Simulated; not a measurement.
# Magnetic order of MnRh against temperature

MnRh, tetragonal, space group P4/mmm (No. 123), with a = 2.779 Å and c = 3.560 Å. Exchange couplings were calculated with the PBEsol functional (a plane-wave cutoff of 420 eV and 7 × 14 × 12 k-points for the magnetic cell of 4 atoms), in the antiferromagnetic state. A classical Heisenberg model with these couplings (pairs out to 7.9 Å, 576 spins in a periodic cell) was then sampled by Monte Carlo. The order parameter is 1 when all spins follow the pattern of the state that the couplings come from.

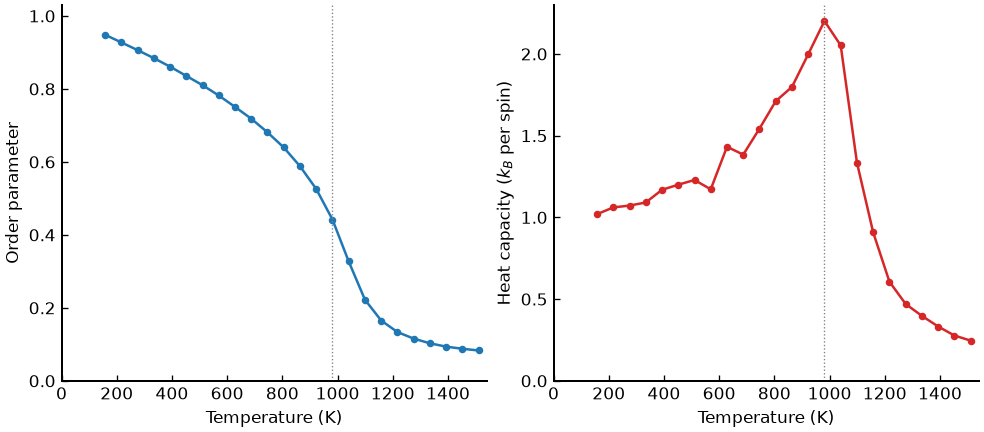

**Read the transition temperature off the plots.** The heat capacity is highest at 982 K, and the order parameter falls through one half at 941 K.

**Mean-field theory with the same couplings gives 1314 K. How far is that from the simulation, and why?** It lies 34 % above the peak. Mean-field theory leaves out fluctuations; the small cell also moves the peak down by a few per cent.

The heat capacity tends to about 1 k_B per spin at low temperature, as it must for classical spins; real, quantum spins freeze out and it goes to zero. This is the order of the calculation; it isn't set against experiment here.

Measured cost: 7.2 min on 4 threads of Intel Xeon Platinum 8488C (Sapphire Rapids), shared host (SCF, exchange couplings and bands, from a saved state, PBEsol, spin-polarised, MnRh, 4 atoms, k-mesh 7×14×12, cutoff 420 eV). The earlier runs whose files it reads are not counted.
